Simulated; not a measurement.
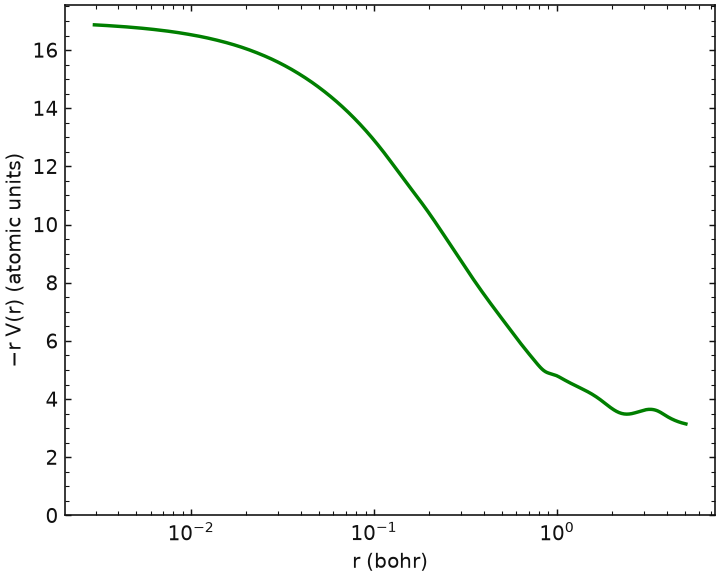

The Cl³⁺ ion; electrons: [Ne] 3s2 3p2. All numbers are computed, not measured: non-relativistic Kohn-Sham, OLYP, spin-unpolarised, spherical densities, point nucleus (the in-house radial solver).

The plot shows the screened charge −r V(r) of the Kohn-Sham potential.

Read the plot.

Answer. Close to the nucleus it reaches 16.9, near the nuclear charge 17. It falls through 10, midway between the nuclear and the ionic charge, at r = 0.22 bohr, and stands at 3.15 at the end of the plot (r = 5.1 bohr); the net charge is +3. The exact potential would level off one unit above the net charge.

The run behind this needed 0.07 s of wall time on one thread (processor not recorded).
